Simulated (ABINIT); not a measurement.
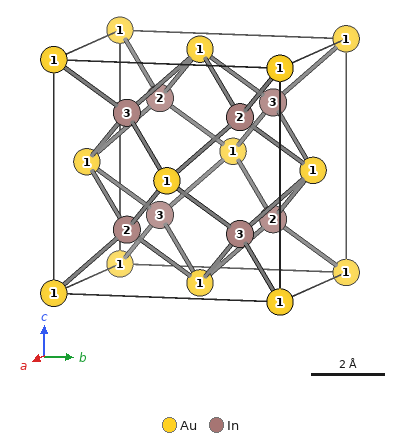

The input geometry (ball-and-stick view of the cell 4 times as large as that of the calculation, set on its symmetry axes, seen slightly off an axis; atoms are numbered from 1 in the order of the input). An atom can appear more than once, as a periodic image. Near neighbours in the periodic cell (some may lie outside the picture): Au has 8 In at 2.82 Å; In has 4 Au at 2.82 Å.

# In$_{2}$Au: geometry relaxation (part 1 of 2)

The run: geometry relaxation of In$_{2}$Au (Fm-3m, 3 atoms in the cell). Method and program: Kohn-Sham DFT of a periodic cell, LDA, PseudoDojo NC SR LDA v0.4.1 standard, no spin polarisation (ABINIT 10.8.3).

The structure derives from an entry of the Crystallography Open Database.

Input file
```
# Pseudopotentials
pp_dirpath "./"
pseudos "Au.upf, In.upf"

# Structure
acell 4.5976082913 4.5976082913 4.5976082913 Angstrom
rprim
     0.0000000000     0.7071067812     0.7071067812
     0.7071067812     0.0000000000     0.7071067812
     0.7071067812     0.7071067812     0.0000000000
ntypat 2
znucl 79 49
natom 3
typat 1 2 2
chkprim 0
chksymtnons 0
tolsym 1.0e-6
xred
            0.0            0.0            0.0
            3/4            3/4            3/4
            1/4            1/4            1/4

# Plane-wave basis
ecut 35.0
ecutsm 0.5

# k points
kptopt 1
ngkpt 5 5 5
nshiftk 1
shiftk 0.0 0.0 0.0

# Exchange and correlation
ixc 7

# Bands and occupations
nband 27
occopt 3
tsmear 0.00183747

# SCF cycle
nstep 80
tolvrs 1.0e-12

# Output
iomode 3
prteig 0
prtebands 0
prtwf 0
prtden 0

# Relaxation
ionmov 2
optcell 2
ntime 50
tolmxf 2.0e-5
dilatmx 1.08
```

Launch command:
```bash
mpirun --bind-to none -np 4 abinit run.abi > log 2>&1
```

The program's output
```
.Version 10.8.3 of ABINIT
 Symmetries : space group Fm -3 m (#225); Bravais cF (face-center cubic)
================================================================================
 Values of the parameters that define the memory need of the present run
     intxc =       0    ionmov =       2      iscf =       7    lmnmax =       7
     lnmax =       7     mgfft =      50  mpssoang =       4    mqgrid =    3001
     natom =       3  nloc_mem =       1    nspden =       1   nspinor =       1
    nsppol =       1      nsym =      48    n1xccc =    2501    ntypat =       2
    occopt =       3   xclevel =       1
       mpw =        5817          nfft =      125000          nkpt =          10
================================================================================
================================================================================

--------------------------------------------------------------------------------
------------- Echo of variables that govern the present computation ------------
--------------------------------------------------------------------------------
 -outvars: echo values of preprocessed input variables --------
            acell      8.6882205048E+00  8.6882205048E+00  8.6882205048E+00 Bohr
              amu      1.96966540E+02  1.14820000E+02
          chkprim           0
      chksymtnons           0
          dilatmx      1.08000000E+00
             ecut      3.50000000E+01 Hartree
           ecutsm      5.00000000E-01 Hartree
           ionmov           2
              ixc           7
         kptrlatt        5    0    0      0    5    0      0    0    5
          kptrlen      4.34411025E+01
            natom           3
            nband          27
            ngfft          50      50      50
             nkpt          10
            nstep          80
             nsym          48
            ntime          50
           ntypat           2
           occopt           3
          optcell           2
           prtden           0
        prtebands           0
           prteig           0
            prtwf           0
            rprim      0.0000000000E+00  7.0710678120E-01  7.0710678120E-01
                       7.0710678120E-01  0.0000000000E+00  7.0710678120E-01
                       7.0710678120E-01  7.0710678120E-01  0.0000000000E+00
          spgroup         225
           tolmxf      2.00000000E-05
           tolsym      1.00000000E-06
           tolvrs      1.00000000E-12
           tsmear      1.83747000E-03 Hartree
            typat      1  2  2
           xangst      0.0000000000E+00  0.0000000000E+00  0.0000000000E+00
                       4.8765000001E+00  4.8765000001E+00  4.8765000001E+00
                       1.6255000000E+00  1.6255000000E+00  1.6255000000E+00
            xcart      0.0000000000E+00  0.0000000000E+00  0.0000000000E+00
                       9.2152494532E+00  9.2152494532E+00  9.2152494532E+00
                       3.0717498177E+00  3.0717498177E+00  3.0717498177E+00
             xred      0.0000000000E+00  0.0000000000E+00  0.0000000000E+00
                       7.5000000000E-01  7.5000000000E-01  7.5000000000E-01
                       2.5000000000E-01  2.5000000000E-01  2.5000000000E-01
            znucl       79.00000   49.00000

================================================================================

 chkinp: Checking input parameters for consistency.

================================================================================
== DATASET  1 ==================================================================

--- !DatasetInfo
iteration_state: {dtset: 1, }
dimensions: {natom: 3, nkpt: 10, mband: 27, nsppol: 1, nspinor: 1, nspden: 1, mpw: 5817, }
cutoff_energies: {ecut:  35.0, pawecutdg:  -1.0, }
electrons: {nelect:   4.50000000E+01, charge:   0.00000000E+00, occopt:   3.00000000E+00, tsmear:   1.83747000E-03, }
meta: {optdriver: 0, ionmov: 2, optcell: 2, iscf: 7, paral_kgb: 0, }
...

 Exchange-correlation functional for the present dataset will be:
  LDA: Perdew-Wang 92 LSD fit to Ceperley-Alder data - ixc=7
  J.P.Perdew and Y.Wang, PRB 45, 13244 (1992)

 Real(R)+Recip(G) space primitive vectors, cartesian coordinates (Bohr,Bohr^-1):
 R(1)=  0.0000000  6.1434996  6.1434996  G(1)= -0.0813868  0.0813868  0.0813868
 R(2)=  6.1434996  0.0000000  6.1434996  G(2)=  0.0813868 -0.0813868  0.0813868
 R(3)=  6.1434996  6.1434996  0.0000000  G(3)=  0.0813868  0.0813868 -0.0813868
 Unit cell volume ucvol=  4.6374315E+02 bohr^3
 Angles (23,13,12)=  6.00000000E+01  6.00000000E+01  6.00000000E+01 degrees

 getcut: wavevector=  0.0000  0.0000  0.0000  ngfft=  50  50  50
         ecut(hartree)=     40.824   => boxcut(ratio)=   2.00166

--- Pseudopotential description ------------------------------------------------
- pspini: atom type   1  psp file is ./Au.upf
  79.00000  19.00000  180309                  znucl, zion, pspdat
12 -1012 3 -1 1324                            pspcod,pspxc,lmax,lloc,mmax
     nproj     2     2     2     1

- pspini: atom type   2  psp file is ./In.upf
  49.00000  13.00000  180309                  znucl, zion, pspdat
12 -1012 2 -1 1894                            pspcod,pspxc,lmax,lloc,mmax
     nproj     2     2     2     0

   3.72324898E+03                                ecore*ucvol(ha*bohr**3)
--------------------------------------------------------------------------------

================================================================================

=== [ionmov= 2] Broyden-Fletcher-Goldfarb-Shanno method (forces)
================================================================================

--- Iteration: ( 1/50) Internal Cycle: (1/1)
--------------------------------------------------------------------------------

---SELF-CONSISTENT-FIELD CONVERGENCE--------------------------------------------

--- !BeginCycle
iteration_state: {dtset: 1, itime: 1, icycle: 1, }
solver: {iscf: 7, nstep: 80, nline: 4, wfoptalg: 0, }
tolerances: {tolvrs: 1.00E-12, }
...

     iter   Etot(hartree)      deltaE(h)  residm     vres2
 ETOT  1  -279.15649377332    -2.792E+02 3.198E-01 8.644E+02
 ETOT  2  -279.87936875565    -7.229E-01 1.481E-02 1.587E+03
 ETOT  3  -280.07274235230    -1.934E-01 9.005E-03 8.196E+01
 ETOT  4  -280.07990760178    -7.165E-03 7.955E-03 1.767E+01
 ETOT  5  -280.08190839354    -2.001E-03 1.479E-03 6.765E-02
 ETOT  6  -280.08191543039    -7.037E-06 1.641E-03 9.442E-03
 ETOT  7  -280.08191617377    -7.434E-07 2.318E-04 3.269E-03
 ETOT  8  -280.08191652441    -3.506E-07 5.683E-04 2.021E-06
 ETOT  9  -280.08191652401     4.027E-10 4.901E-04 5.781E-06
 ETOT 10  -280.08191652466    -6.529E-10 9.607E-04 3.470E-09
 ETOT 11  -280.08191652467    -1.171E-11 6.225E-04 1.894E-11
 ETOT 12  -280.08191652467     6.821E-13 9.259E-04 2.593E-13

 At SCF step   12       vres2   =  2.59E-13 < tolvrs=  1.00E-12 =>converged.

 Cartesian components of stress tensor (hartree/bohr^3)
  sigma(1 1)=  3.69978360E-05  sigma(3 2)=  0.00000000E+00
  sigma(2 2)=  3.69978360E-05  sigma(3 1)=  0.00000000E+00
  sigma(3 3)=  3.69978360E-05  sigma(2 1)=  0.00000000E+00

--- !ResultsGS
iteration_state: {dtset: 1, itime: 1, icycle: 1, }
comment   : Summary of ground state results
lattice_vectors:
- [  0.0000000,   6.1434996,   6.1434996, ]
- [  6.1434996,   0.0000000,   6.1434996, ]
- [  6.1434996,   6.1434996,   0.0000000, ]
lattice_lengths: [   8.68822,    8.68822,    8.68822, ]
lattice_angles: [ 60.000,  60.000,  60.000, ] # degrees, (23, 13, 12)
lattice_volume:   4.6374315E+02
convergence: {deltae:  6.821E-13, res2:  2.593E-13, residm:  9.259E-04, diffor: null, }
etotal    :  -2.80081917E+02
entropy   :   0.00000000E+00
fermie    :   2.94384726E-01
cartesian_stress_tensor: # hartree/bohr^3
- [  3.69978360E-05,   0.00000000E+00,   0.00000000E+00, ]
- [  0.00000000E+00,   3.69978360E-05,   0.00000000E+00, ]
- [  0.00000000E+00,   0.00000000E+00,   3.69978360E-05, ]
pressure_GPa:  -1.0885E+00
xred      :
- [  0.0000E+00,   0.0000E+00,   0.0000E+00, Au]
- [  7.5000E-01,   7.5000E-01,   7.5000E-01, In]
- [  2.5000E-01,   2.5000E-01,   2.5000E-01, In]
cartesian_forces: # hartree/bohr
- [ -2.28276955E-31,   6.84830864E-31,  -6.84830864E-31, ]
- [  4.56553909E-31,  -6.84830864E-31,   1.36966173E-30, ]
- [ -2.28276955E-31,   0.00000000E+00,  -6.84830864E-31, ]
force_length_stats: {min:   7.21875114E-31, max:   1.59793868E-30, mean:   1.10494999E-30, }
...

 Integrated electronic density in atomic spheres:
 ------------------------------------------------
 Atom  Sphere_radius  Integrated_density
    1        2.00000         15.53716282
    2        2.00000          9.89530818
    3        2.00000          9.89530818

---OUTPUT-----------------------------------------------------------------------

 Cartesian coordinates (xcart) [bohr]
  0.00000000000000E+00  0.00000000000000E+00  0.00000000000000E+00
  9.21524945321486E+00  9.21524945321486E+00  9.21524945321486E+00
  3.07174981773829E+00  3.07174981773829E+00  3.07174981773829E+00
 Reduced coordinates (xred)
  0.00000000000000E+00  0.00000000000000E+00  0.00000000000000E+00
  7.50000000000000E-01  7.50000000000000E-01  7.50000000000000E-01
  2.50000000000000E-01  2.50000000000000E-01  2.50000000000000E-01
 Cartesian forces (fcart) [Ha/bohr]; max,rms= 1.36966E-30 6.72029E-31 (free atoms)
 -2.28276954549015E-31  6.84830863647045E-31 -6.84830863647045E-31
  4.56553909098030E-31 -6.84830863647045E-31  1.36966172729409E-30
 -2.28276954549015E-31  0.00000000000000E+00 -6.84830863647045E-31
 Gradient of E wrt nuclear positions in reduced coordinates (gred)
  2.15381296809322E-46  5.60967754823831E-30 -2.80483877411915E-30
 -4.20725816117873E-30 -1.12193550964766E-29  1.40241938705958E-30
  4.20725816117873E-30  5.60967754823831E-30  1.40241938705958E-30
 Scale of Primitive Cell (acell) [bohr]
  8.68822050475985E+00  8.68822050475985E+00  8.68822050475985E+00
 Real space primitive translations (rprimd) [bohr]
  0.00000000000000E+00  6.14349963547658E+00  6.14349963547658E+00
  6.14349963547658E+00  0.00000000000000E+00  6.14349963547658E+00
  6.14349963547658E+00  6.14349963547658E+00  0.00000000000000E+00
 Unitary Cell Volume (ucvol) [Bohr^3]=  4.63743148427401E+02
 Angles (23,13,12)= [degrees]
  6.00000000000000E+01  6.00000000000000E+01  6.00000000000000E+01
 Lengths [Bohr]
  8.68822050492514E+00  8.68822050492514E+00  8.68822050492514E+00
 Stress tensor in cartesian coordinates (strten) [Ha/bohr^3]
  3.69978359706508E-05  0.00000000000000E+00  0.00000000000000E+00
  0.00000000000000E+00  3.69978359706612E-05  0.00000000000000E+00
  0.00000000000000E+00  0.00000000000000E+00  3.69978359706473E-05
 Total energy (etotal) [Ha]= -2.80081916524673E+02

--- Iteration: ( 2/50) Internal Cycle: (1/1)
--------------------------------------------------------------------------------

---SELF-CONSISTENT-FIELD CONVERGENCE--------------------------------------------

--- !BeginCycle
iteration_state: {dtset: 1, itime: 2, icycle: 1, }
solver: {iscf: 7, nstep: 80, nline: 4, wfoptalg: 0, }
tolerances: {tolvrs: 1.00E-12, }
...

     iter   Etot(hartree)      deltaE(h)  residm     vres2
 ETOT  1  -280.08054855552    -2.801E+02 3.794E-03 1.230E+01
 ETOT  2  -280.08038332866     1.652E-04 3.842E-04 1.030E+01
 ETOT  3  -280.08193955867    -1.556E-03 1.158E-04 2.725E-01
 ETOT  4  -280.08196606771    -2.651E-05 1.227E-04 1.414E-02
 ETOT  5  -280.08196708023    -1.013E-06 4.242E-05 4.825E-04
 ETOT  6  -280.08196715161    -7.139E-08 4.567E-05 5.390E-06
 ETOT  7  -280.08196715224    -6.222E-10 1.638E-05 7.192E-08
 ETOT  8  -280.08196715225    -8.811E-12 1.764E-05 2.730E-10
 ETOT  9  -280.08196715223     1.285E-11 6.675E-06 1.632E-11
 ETOT 10  -280.08196715223     4.263E-12 6.926E-06 1.241E-12
 ETOT 11  -280.08196715225    -2.490E-11 2.625E-06 1.284E-14

 At SCF step   11       vres2   =  1.28E-14 < tolvrs=  1.00E-12 =>converged.

 Cartesian components of stress tensor (hartree/bohr^3)
  sigma(1 1)=  2.86188796E-05  sigma(3 2)=  0.00000000E+00
  sigma(2 2)=  2.86188796E-05  sigma(3 1)=  0.00000000E+00
  sigma(3 3)=  2.86188796E-05  sigma(2 1)=  0.00000000E+00

--- !ResultsGS
iteration_state: {dtset: 1, itime: 2, icycle: 1, }
comment   : Summary of ground state results
lattice_vectors:
- [  0.0000000,   6.1366807,   6.1366807, ]
- [  6.1366807,   0.0000000,   6.1366807, ]
- [  6.1366807,   6.1366807,   0.0000000, ]
lattice_lengths: [   8.67858,    8.67858,    8.67858, ]
lattice_angles: [ 60.000,  60.000,  60.000, ] # degrees, (23, 13, 12)
lattice_volume:   4.6220069E+02
convergence: {deltae: -2.490E-11, res2:  1.284E-14, residm:  2.625E-06, diffor: null, }
etotal    :  -2.80081967E+02
entropy   :   0.00000000E+00
fermie    :   2.95896240E-01
cartesian_stress_tensor: # hartree/bohr^3
- [  2.86188796E-05,   0.00000000E+00,   0.00000000E+00, ]
- [  0.00000000E+00,   2.86188796E-05,   0.00000000E+00, ]
- [  0.00000000E+00,   0.00000000E+00,   2.86188796E-05, ]
pressure_GPa:  -8.4200E-01
xred      :
- [  1.8579E-32,  -1.3005E-31,   9.2894E-32, Au]
- [  7.5000E-01,   7.5000E-01,   7.5000E-01, In]
- [  2.5000E-01,   2.5000E-01,   2.5000E-01, In]
cartesian_forces: # hartree/bohr
- [  5.99892848E-31,  -8.56989783E-32,  -5.42760196E-31, ]
- [  2.57096935E-31,   2.57096935E-31,  -1.99964283E-31, ]
- [ -8.56989783E-31,  -1.71397957E-31,   7.42724478E-31, ]
force_length_stats: {min:   4.14949855E-31, max:   1.14692999E-30, mean:   7.91797814E-31, }
...

 Integrated electronic density in atomic spheres:
 ------------------------------------------------
 Atom  Sphere_radius  Integrated_density
    1        2.00000         15.52711889
    2        2.00000          9.91024544
    3        2.00000          9.91024544

---OUTPUT-----------------------------------------------------------------------
```

Run time: the LDA cell relaxation behind this (3 atoms in its input) needed 1.8 min of wall time on 4 MPI ranks of Intel Xeon Platinum 8375C (Ice Lake). The host was shared with other jobs, which can slow a run.
